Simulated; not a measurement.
# Single-point calculation of Zr2N

The run: single-point calculation of Zr2N (6 atoms in the cell). Method and program: DFT, r2SCAN, dispersion d4, plane waves, PAW, Ueff = 8 eV on Zr d, no spin polarisation.

The structure derives from a Materials Project entry. Figures and captions count atoms from 1; the log counts them from 0 in places.

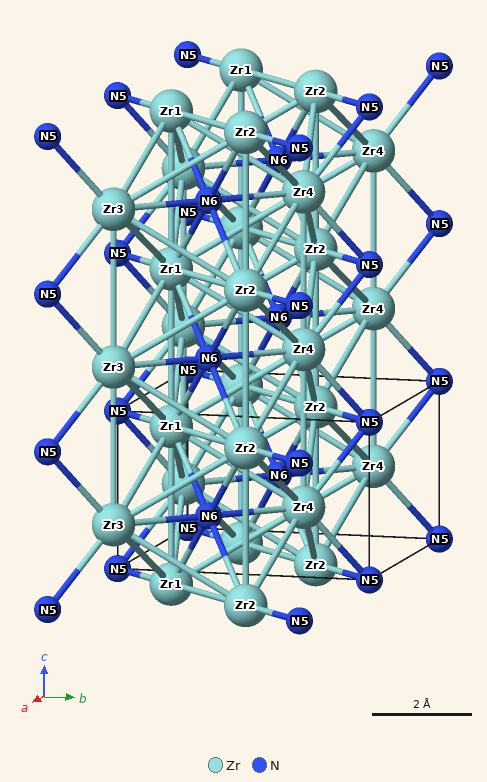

*The input geometry (ball-and-stick view of the cell of the calculation, repeated 2 × 1 × 3, seen slightly off an axis; atoms are numbered from 1 in the order of the input).*

## Key numbers

```csv
quantity,value
outcome,converged
space group (tolerance 0.01 Å),P4₂/mnm (136)
electrons treated,58
free energy,−17525.0860 eV
Fermi energy,17.725 eV
gap on the k-point mesh,none (metallic)
pressure,26.32 GPa
largest force (length of the vector),0.336 eV/Å
hardware,"1 thread of Intel Xeon @ 2.50GHz (Skylake/Cascade Lake), 189 GiB of memory available, shared host"
wall time,2 min
peak memory,1 GiB
```

Settings chosen away from the usual ones: hamiltonian.dispersion set to d4; scf.algorithm set to density_mixing; hamiltonian.hubbard set to {"sites": [{"species": "Zr", "l": "d", "u_eff": 8.0}], "double_counting": "fll"}. The cell is under a pressure of 26 GPa at this level, so it is not at its equilibrium volume.

## Input file
```yaml
crystal:
  lattice:
    - [5.2843261137, 0.0, 0.0]
    - [0.0, 5.2843261137, 0.0]
    - [0.0, 0.0, 3.2306736037]
  atoms:
    - { symbol: Zr, position: [0.2952118549, 0.2952118549, 0.0] }
    - { symbol: Zr, position: [0.7047881451, 0.7047881451, 0.0] }
    - { symbol: Zr, position: [0.7952118549, 0.2047881451, 0.5] }
    - { symbol: Zr, position: [0.2047881451, 0.7952118549, 0.5] }
    - { symbol: "N", position: [0.0, 0.0, 0.0] }
    - { symbol: "N", position: [0.5, 0.5, 0.5] }
basis:
  ecutwfc: 500
kpoints:
  mp_grid: { grid: [8, 8, 10] }
hamiltonian:
  xc: r2scan
  dispersion: d4
  hubbard: { sites: [{ species: Zr, l: d, u_eff: 8.0 }], double_counting: fll }
scf:
  occupations: { method: gaussian, width: 0.1 }
  algorithm: density_mixing
output:
  forces: true
  eigenvalues: true
  stress: true
```

Launch command:
```bash
dft run input.yaml --threads 1 --pin off --max-ram 2560MiB --backend cpu --events-out ev --progress --plain --runs-dir out
```

## The program's output
```
Zr: projections on atomic orbitals take those of the free atom [Ar 3d10] 4s2 4p6 4d2 5s2, of charge +0.00 (hamiltonian.pseudopotentials.projection_atoms); the dataset's partial waves leave at most 4.4e-6 of an orbital's norm unspanned inside its sphere
N: projections on atomic orbitals take those of the free atom [He] 2s2 2p3, of charge +0.00 (hamiltonian.pseudopotentials.projection_atoms); the dataset's partial waves leave at most 9.3e-9 of an orbital's norm unspanned inside its sphere
Engine: dft, x86_64-unknown-linux-gnu
Pseudopotentials: kind: paw
Pseudopotential: Zr, paw, valence charge 12, recommended cutoff 500 eV (meta_gga), Zr.paw
Pseudopotential: N, paw, valence charge 5, recommended cutoff 500 eV (meta_gga), N.paw
Functional definition: r2SCAN
  parameter k0 = 0.174
  parameter k1 = 0.065
  parameter a1 = 4.9479
  exchange = r2scan_x(k0 = k0, k1 = k1, a1 = a1)
  correlation = r2scan_c
Crystal: 6 atoms, lattice volume = 90.214 Å³
Basis set: ecut = 500 eV, 2327 PW (Γ), exchange–correlation on 160×160×96 points (64 copies of the dense FFT grid, shifted against one another)
Bands: 35, of which v1, the nominal top of the filled ones, is band 29 counted from 1 (28 counted from 0)
Symmetry: 16 space group operations
Space group: P42/mnm (ITA 136), of the structure as read, at distance tolerance 4.5e-5 Å
k-points: 90 of 640
Non-local potential: Zr, projectors of the file, l = 0: 3, l = 1: 2, l = 2: 2, l = 3: 2
Non-local potential: N, projectors of the file, l = 0: 2, l = 1: 2, l = 2: 1
PAW form: soft (Blöchl's): semilocal exchange-correlation on the pseudo side does not see the compensation charge
PAW frozen core: Zr, regenerated for the run's functional (the file was generated under x = pbe(κ = 0.804, μ = 0.2195149727645171), c = pbe(β = 0.06672455060314922))
PAW frozen core: N, regenerated for the run's functional (the file was generated under x = pbe(κ = 0.804, μ = 0.2195149727645171), c = pbe(β = 0.06672455060314922))
PAW one-centre angular grid: Zr, 590 points (default); XC on 160 Gauss nodes
PAW one-centre angular grid: N, 302 points (default); XC on 160 Gauss nodes
Initial density: superposition of atomic densities (chi_scale 0.1, normalization cell, long waves of neutral atoms under a Hubbard term (reshape's long-wave potential 0.00 eV rms, cloud 2.46 Å wide))
Initial wavefunctions: pseudopotential atomic-orbital guess
Functional: x = r2scan, c = r2scan; τ floored in thin density (d = 2e-4 eV/Å³)
SCF iter   1: F=—  HF=-17524.183895 eV  |F-HF|=—  |Δ(HF+E_count)|=         —  Δρ=6.06e-2  dr2=4.50e0  dr2_τ=8.14e-1  ethr=3.10e-3  ⟨swp⟩=6.1  Hψ=13569  notcnv=0
preconditioner: auto → Kerker (q_TF=auto, 2.535 Å⁻¹)  [metal: Δε(μ)=0.011 eV  Ē_g=8.524 eV  σ=0.100 eV  W_gap=0.06  n_scr=22 (ndim 8)  ℏωp=19.9 eV  f_vac=0.000  D(μ)=2.60/eV (n_scr^D=18)]
SCF iter   2: F=—  HF=-17524.546966 eV  |F-HF|=—  |Δ(HF+E_count)|=   3.63e-1  Δρ=2.89e-2  dr2=6.68e-1  dr2_τ=1.28e-1  ethr=3.10e-3  ⟨swp⟩=2.9  Hψ=5643  notcnv=0  defer=107
SCF iter   3: F=—  HF=-17524.944205 eV  |F-HF|=—  |Δ(HF+E_count)|=   3.97e-1  Δρ=1.15e-2  dr2=8.77e-2  dr2_τ=8.41e-3  ethr=1.15e-3  ⟨swp⟩=3.1  Hψ=5668  notcnv=0  defer=107
SCF iter   4: F=—  HF=-17525.022504 eV  |F-HF|=—  |Δ(HF+E_count)|=   7.83e-2  Δρ=3.27e-3  dr2=7.78e-3  dr2_τ=2.71e-4  ethr=1.51e-4  ⟨swp⟩=2.6  Hψ=5440  notcnv=0  defer=106
SCF iter   5: F=—  HF=-17525.056466 eV  |F-HF|=—  |Δ(HF+E_count)|=   3.40e-2  Δρ=1.83e-3  dr2=1.69e-3  dr2_τ=8.45e-5  ethr=1.34e-5  ⟨swp⟩=3.0  Hψ=6182  notcnv=0  defer=108
SCF iter   6: F=—  HF=-17525.075691 eV  |F-HF|=—  |Δ(HF+E_count)|=   1.92e-2  Δρ=1.18e-3  dr2=1.29e-3  dr2_τ=2.61e-5  ethr=2.91e-6  ⟨swp⟩=3.1  Hψ=6809  notcnv=0  defer=109
SCF iter   7: F=—  HF=-17525.084470 eV  |F-HF|=—  |Δ(HF+E_count)|=   8.78e-3  Δρ=4.65e-4  dr2=2.36e-4  dr2_τ=1.35e-5  ethr=2.22e-6  ⟨swp⟩=3.3  Hψ=6984  notcnv=0  defer=103
SCF iter   8: F=—  HF=-17525.085908 eV  |F-HF|=—  |Δ(HF+E_count)|=   1.44e-3  Δρ=1.67e-4  dr2=1.89e-5  dr2_τ=9.03e-7  ethr=4.07e-7  ⟨swp⟩=3.2  Hψ=6778  notcnv=0  defer=97
SCF iter   9: F=—  HF=-17525.085970 eV  |F-HF|=—  |Δ(HF+E_count)|=   6.25e-5  Δρ=6.81e-5  dr2=6.31e-6  dr2_τ=1.52e-7  ethr=3.26e-8  ⟨swp⟩=3.0  Hψ=6381  notcnv=0  defer=97
SCF iter  10: F=—  HF=-17525.085970 eV  |F-HF|=—  |Δ(HF+E_count)|=   3.12e-7  Δρ=2.02e-5  dr2=2.51e-7  dr2_τ=4.35e-8  ethr=1.09e-8  ⟨swp⟩=3.3  Hψ=6025  notcnv=0  defer=97
SCF iter  11: F=-17525.085971 eV  HF=-17525.085971 eV  |F-HF|=1.17e-8  |Δ(HF+E_count)|=   9.95e-7  Δρ=6.49e-6  dr2=3.50e-8  dr2_τ=4.14e-9  ethr=1.72e-10  ⟨swp⟩=12.9  Hψ=16667  notcnv=0
SCF 1 converged in 11 iterations: F = -17525.085971 eV  dr2 = 3.50e-8
  greatest PAW one-centre occupation: 0.991 electrons in one spin orbital (limit 2), on the Zr atom at site 3 (counted from 0), in its partial waves of l = 1
```

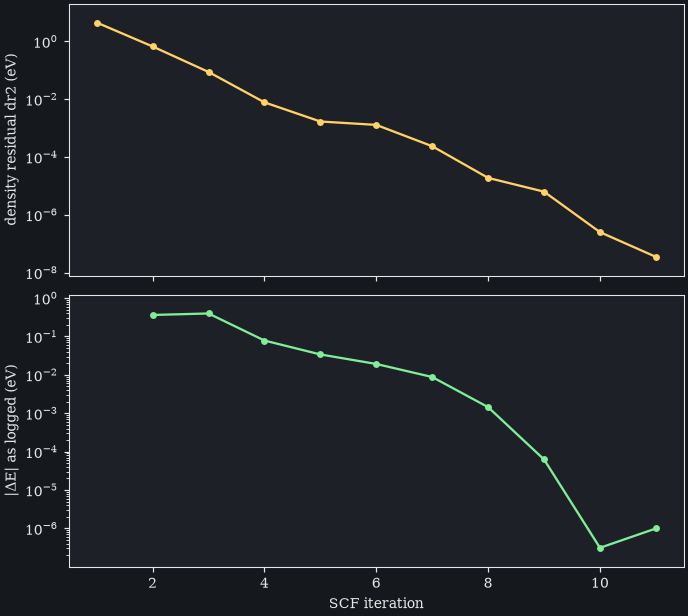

*Convergence of the self-consistent field: density residual dr2 and size of the energy change against the SCF iteration.*

The residual falls at every step.

```
SCF converged after 11 iterations
Free energy (F): -17525.085971 eV
Harris-Foulkes:  -17525.085971 eV  (|F-HF|=1.17e-8)
Internal energy: -17525.068869 eV  (E = F + TS)
E sigma→0 (E₀):  -17525.077420 eV
Entropy (-TS):   -0.017102 eV (-2.850 meV/atom)
Fermi energy:    17.725318 eV
--- Per-component energies (eV) ---
  E_band       = -241.749246
  E_kinetic    = 1616.792531
  E_local      = -2583.693857  (includes V_loc(G=0)·N_el)
  E_nonlocal   = 400.901094
  E_hartree    = 817.284003
  E_xc         = -752.404236
  E_vxc        = -1026.896038  (∫ρ·V_xc dr)
  E_hubbard    = 31.797277  (on-site DFT+U / exact-exchange correction)
  E_vhub       = 17.786185  (the Hubbard potential's part of the band-sum identity)
  E_paw        = -12140.021768  (= ΣΔE_a)
  E_vpaw       = -360.447149  (= ΣTr[D̂ρ^β])
  E_aug_tail   = 0.000069  (compensation charges beyond the density's cutoff)
  E_vtau       = 59.244402  (kinetic-family band-sum trace: ∫τ·v_τ [+ j·A + Jᵃ·Aᵃ] dr)
  E_ewald      = -4914.469420
  E_disp       = -0.536465  (pairwise vdW)
  E_core_change = -0.718096  (= ΣΔE_core)
  E_smearing   = -0.017102  (= −TS)
  E_closure    = -0.000000  (closes the sum)
  Σ components = -17525.085971   (vs F -17525.085971, Δ=0.00e0)
--- Forces (eV/Å), atoms counted from 1 ---
  atom   1  Zr     0.23790943     0.23790943     0.00000000
  atom   2  Zr    -0.23790943    -0.23790943     0.00000000
  atom   3  Zr     0.23790943    -0.23790943     0.00000000
  atom   4  Zr    -0.23790943     0.23790943     0.00000000
  atom   5  N      0.00000000    -0.00000000     0.00000000
  atom   6  N      0.00000000     0.00000000     0.00000000
  max |Σ_I F_I| component: 5.55e-17 eV/Å
--- Stress (GPa, compression-positive) ---
       26.834189       0.000000       0.000000
        0.000000      26.834189       0.000000
        0.000000       0.000000      25.300221
  P = ⅓ Tr σ = 26.3229 GPa (263.229 kbar)
--- Band table (eV; the first three rows and the last of 90) ---
  k-point 0: bands = ["-34.3739", "-34.1166", "-34.1166", "-34.0982", "-12.7786", "-12.0570", "-11.9380", "-11.9380", "-11.5858", "-11.3871", "-11.2539", "-11.2539", "-11.1485", "-11.1485", "-11.1080", "-11.0909", "0.3643", "2.1582", "10.6668", "10.6668", "11.5548", "12.4621", "12.6175", "12.6175", "13.3749", "14.7824", "17.1466", "18.6727", "18.6727", "18.8005", "18.9022", "19.5523", "19.7672", "19.7672", "19.9283"]
  k-point 1: bands = ["-34.3622", "-34.1182", "-34.1182", "-34.1002", "-12.7307", "-12.0172", "-11.9108", "-11.9108", "-11.6260", "-11.4109", "-11.3093", "-11.3093", "-11.1690", "-11.1578", "-11.1578", "-11.1253", "0.4535", "2.1659", "10.8379", "10.8379", "11.3165", "12.6326", "12.6326", "12.7803", "13.2342", "14.9489", "17.3177", "18.0137", "18.0137", "18.7057", "19.1325", "19.5214", "19.8349", "19.8349", "20.4028"]
  k-point 2: bands = ["-34.3281", "-34.1223", "-34.1223", "-34.1071", "-12.6065", "-11.9163", "-11.8360", "-11.8360", "-11.7243", "-11.4986", "-11.4458", "-11.4458", "-11.3561", "-11.1942", "-11.1942", "-11.1765", "0.6889", "2.1516", "11.0188", "11.2745", "11.2745", "12.6604", "12.6604", "12.8915", "13.3673", "15.3545", "17.2155", "17.2155", "17.5256", "18.3238", "19.6845", "19.7937", "19.9360", "19.9360", "20.6700"]
  k-point 89: bands = ["-34.1339", "-34.1339", "-34.0788", "-34.0788", "-12.5079", "-12.5079", "-12.1525", "-12.1525", "-11.4732", "-11.4732", "-11.4410", "-11.4410", "-11.4010", "-11.4010", "-11.2417", "-11.2417", "1.5319", "1.5319", "11.6270", "11.6270", "12.1258", "12.1258", "12.2270", "12.2270", "15.6714", "15.6714", "16.9086", "16.9086", "17.4972", "17.4972", "18.4170", "18.4170", "20.3232", "20.3232", "21.9595"]
Occupation matrices written to [file]
```

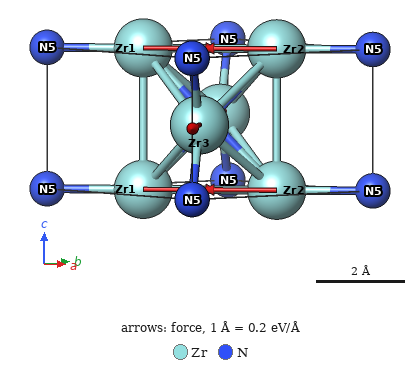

*Forces on the atoms as red arrows (ball-and-stick view of the cell of the calculation, seen at an oblique angle; atoms are numbered from 1 in the order of the input).*

The largest act on all 4 Zr atoms (0.34 eV/Å). The geometry is not a stationary point of this energy.

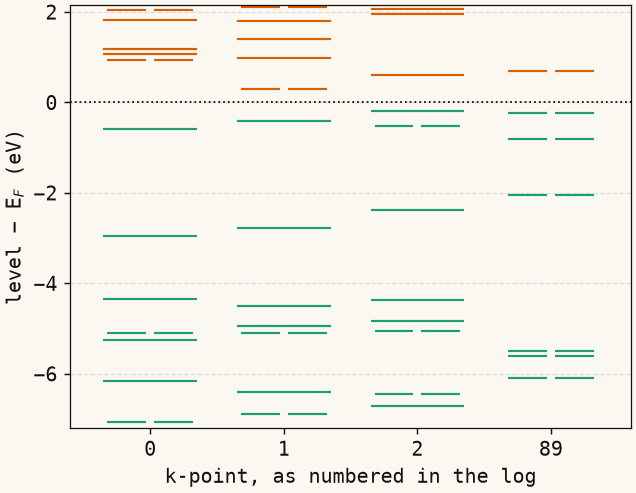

*Kohn–Sham levels near the Fermi level (dotted) at the few k-points that the log prints; levels within 0.02 eV of each other stand side by side.*

The system is metallic on the full mesh.
